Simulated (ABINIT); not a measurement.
# Beyond one shot: Cs2Se (R-3m), part 3 of 3

Aim: iterate the self-energy on Cs2Se (R-3m) and follow the gap from cycle to cycle.

ABINIT 10.8.3; LDA and many-body steps on it, plane waves. Known limits of the many-body steps: not at the basis limit; no spin-orbit coupling; coarse k mesh.

So far. Step 10 (evGW, cycle 1): Against G0W0 in ABINIT (2×2×2 mesh, 120 bands, screening to 106.1 eV, Godby-Needs plasmon pole), the gap moves by +0.396 eV. Step 13 (evGW, cycle 2): Against the cycle before, the gap moves by +0.042 eV.

## 15. Screening, 2×2×2 mesh, 120 bands, screening to 106.1 eV

This step: RPA screening on LDA from quasiparticle energies, plane waves, norm-conserving pseudopotentials.

run.abi

```
acell 3*1.0 Angstrom
rprim 
  2.988946389123 1.725669002376 4.871401696692
  -2.988946389123 1.725669002376 4.871401696692
  -0.000000000000 -3.451338004685 4.871401696716
ntypat 2
znucl 55 34
natom 3
typat 1 1 2
xred 
  0.749449880000 0.749449880000 0.749449880000
  0.250550120000 0.250550120000 0.250550120000
  0.000000000000 0.000000000000 0.000000000000
pp_dirpath "pseudos"
pseudos "Cs.upf, Se.upf"
ecut 48
ngkpt 2 2 2
nshiftk 1
shiftk 0 0 0
kptopt 1
chksymbreak 0
istwfk *1
occopt 1
irdwfk 1
optdriver 3
nband 120
ecuteps 3.9
inclvkb 2
awtr 1
symchi 1
irdqps 1
gwcalctyp 10
nqptdm 3
qptdm 
  0.5000000000 0.0000000000 0.0000000000
  0.5000000000 0.5000000000 0.0000000000
  0.5000000000 0.5000000000 0.5000000000
indata_prefix "in"
outdata_prefix "out"
tmpdata_prefix "tmp"
```

mrgscr.stdin

```
2
merged
q0_SCR
out_SCR
1
```

On the command line:

```sh
$ OMP_NUM_THREADS=1 mpirun -n 4 abinit run.abi > log; mrgscr < mrgscr.stdin
```

Numbers of over 12 decimals in the logs are rounded to 6 here.

Output:

```text
.Version 10.8.3 of ABINIT. v10.8.2 released Aug 2026.

 Symmetries : space group R-3 m (#166); Bravais hR (rhombohedral)
[... echo of the input left out ...]
== DATASET  1 ==================================================================
-   mpi_nproc: 4, omp_nthreads: 1 (-1 if OMP is not activated)

--- !DatasetInfo
iteration_state: {dtset: 1, }
dimensions: {natom: 3, nkpt: 4, mband: 120, nsppol: 1, nspinor: 1, nspden: 1, mpw: 16307, }
cutoff_energies: {ecut:  48.0, pawecutdg:  -1.0, }
[...]
q-point number  1        q = ( 0.500000, 0.000000, 0.000000) [r.l.u.]
--------------------------------------------------------------------------------
[... chi0 elements left out ...]
  Average fulfillment of the sum rule on Im[epsilon] for q-point    2 :     55.34  [%]

--------------------------------------------------------------------------------
  q-point number  2        q = ( 0.500000, 0.500000, 0.000000) [r.l.u.]
--------------------------------------------------------------------------------
[... chi0 elements left out ...]
  Average fulfillment of the sum rule on Im[epsilon] for q-point    3 :     54.51  [%]

 [... 1 further q-points ...]
```

Elapsed: 16 s, on 4 MPI ranks of Arm Neoverse V1, shared host; peak memory 1.6 GiB; 64 s of CPU time.

Numbers from this step:

```
plasma frequency                    : 19.60 eV
plane waves in the screening matrix : 339
```

This screening reads the quasiparticle levels of the cycle before.

## 16. evGW, cycle 3

This step: evGW on LDA, plane waves, norm-conserving pseudopotentials.

Edit run.abi of step 15 so:

```diff
@@ -24,12 +24,10 @@
 irdwfk 1
-optdriver 3
+optdriver 4
 nband 120
-ecuteps 3.9
-inclvkb 2
-awtr 1
-symchi 1
-irdqps 1
 gwcalctyp 10
-nqptdm 3
-qptdm 
+ecutsigx 48
+symsigma 1
+nkptgw 4
+kptgw 
+  0.0000000000 0.0000000000 0.0000000000
   0.5000000000 0.0000000000 0.0000000000
@@ -37,2 +35,11 @@
   0.5000000000 0.5000000000 0.5000000000
+bdgw 
+  12 27
+  12 27
+  12 27
+  12 27
+ecuteps 3.9
+irdscr 1
+ppmodel 1
+irdqps 1
 indata_prefix "in"
```

On the command line:

```sh
$ OMP_NUM_THREADS=1 mpirun -n 4 abinit run.abi > log
```

Output:

```text
.Version 10.8.3 of ABINIT. v10.8.2 released Aug 2026.

 Symmetries : space group R-3 m (#166); Bravais hR (rhombohedral)
[... echo of the input left out ...]
== DATASET  1 ==================================================================
-   mpi_nproc: 4, omp_nthreads: 1 (-1 if OMP is not activated)

--- !DatasetInfo
iteration_state: {dtset: 1, }
dimensions: {natom: 3, nkpt: 4, mband: 120, nsppol: 1, nspinor: 1, nspden: 1, mpw: 16307, }
cutoff_energies: {ecut:  48.0, pawecutdg:  -1.0, }
[...]
.  kptgw no:  2; Maximum DeltaE = (  -0.002   0.000) for band index:  1
.  kptgw no:  3; Maximum DeltaE = (  -0.005  -0.003) for band index:  1
.  kptgw no:  4; Maximum DeltaE = (  -0.003  -0.001) for band index:  1

== END DATASET(S) ==============================================================
================================================================================

 -outvars: echo values of variables after computation  --------
           etotal      0.0000000000E+00
            nband         120
             nkpt           4
          spgroup         166
 [... the other variables as echoed above ...]

 Calculation completed.
```

It took 75 s on 4 MPI ranks; peak memory 3 GiB.

Numbers from this step:

```
quasiparticle gap on the mesh                         : 2.927 eV
gap of the density functional on the mesh             : 1.537 eV
k of the valence top                                  : 0.5, 0.5, 0
k of the conduction bottom                            : 0, 0, 0
least direct quasiparticle gap on the computed points : 3.562 eV
```

Against the cycle before, the gap moves by +0.006 eV.

## 17. Side by side

Times are wall times on 4 MPI ranks of Arm Neoverse V1, shared host, good to a factor of about two. A run's time includes the screening step that it read.

| run | mesh | bands | screening cutoff (eV) | DFT gap (eV) | gap on the mesh (eV) | direct (eV) | ε∞ used | time |
| --- | --- | --- | --- | --- | --- | --- | --- | --- |
| G0W0 | 2×2×2 | 120 | 106.1 | 1.537 | 2.483 | 3.115 | 4.08 | 56 s |
| evGW0, cycle 1 | 2×2×2 | 120 | 106.1 | 1.537 | 2.672 | 3.328 | 4.08 | 1.9 min |
| evGW0, cycle 2 | 2×2×2 | 120 | 106.1 | 1.537 | 2.605 | 3.236 | 4.08 | 1.9 min |
| evGW0, cycle 3 | 2×2×2 | 120 | 106.1 | 1.537 | 2.609 | 3.246 | 4.08 | 1.9 min |
| evGW, cycle 1 | 2×2×2 | 120 | 106.1 | 1.537 | 2.879 | 3.514 | 3.50 | 2 min |
| evGW, cycle 2 | 2×2×2 | 120 | 106.1 | 1.537 | 2.921 | 3.557 | 3.39 | 2 min |
| evGW, cycle 3 | 2×2×2 | 120 | 106.1 | 1.537 | 2.927 | 3.562 | 3.38 | 2 min |

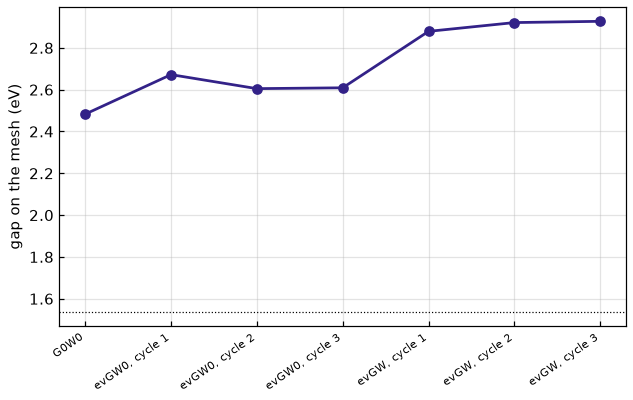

The gap through the cycles; the dotted line is the starting gap.

## 18. Summary of results

```yaml
g0w0: 2.483 eV
evgw0_cycle_1: 2.672 eV
evgw0_cycle_2: 2.605 eV
evgw0_cycle_3: 2.609 eV
evgw_cycle_1: 2.879 eV
evgw_cycle_2: 2.921 eV
evgw_cycle_3: 2.927 eV
known_limits: not at the basis limit; no spin-orbit coupling; coarse k mesh
```

In words: Only the bands that the input lists are updated; the others, empty or deep, keep the functional's energies or take a rigid shift. The evGW loop starts from the last levels of evGW0, so its cycles and time come on top of those. evGW0 ends at 2.61 eV, +0.13 eV from G0W0, after 3 cycles that took 3.7 min beside the first screening; the last moved the gap by 0.004 eV. evGW ends at 2.93 eV, +0.44 eV from G0W0, after 3 cycles that took 6 min beside the first screening; the last moved the gap by 0.006 eV. The first cycle of evGW0 takes the full correction, without the factor Z, so it overshoots the one-shot value. Bands and cutoff are finite, so the gap is not at the basis limit. The miss can reach some tenths of an eV and take either sign; the mesh is an error of its own. The 2×2×2 mesh is coarse for this cell, which bears on the long-range parts of exchange and screening. In the updated screening the q = 0 part is built from Kohn-Sham bands under a rigid shift, the other q from the quasiparticle levels. The many-body steps are scalar-relativistic: spin-orbit coupling is not in them.

[Paths, hosts, dates, memory and timing lines, banners, echoed tables and standing remarks are left out of the program output.]

[Logs are printed without paths, hosts, clocks, repeated set-up lines and the standing remarks that a program may print on its own settings, such as how far it seeks lower states.]

[Runs of the session that timed out or met a known fault of the program may be left out.]

[Hosts, paths, dates, database ids (printed as entryN), source tags and the programs' standing remarks are cut or masked in the printed files.]

[G0W0 gaps are taken among the corrected bands and points alone; a level outside them can change the order at an edge.]

[Where the unnamed code stands beside ABINIT at settings called matched, ABINIT's density can come from a denser mesh and the files from another edition; pairs whose starting gaps differed by over 0.03 eV were left out, so agreement reads better than it is.]
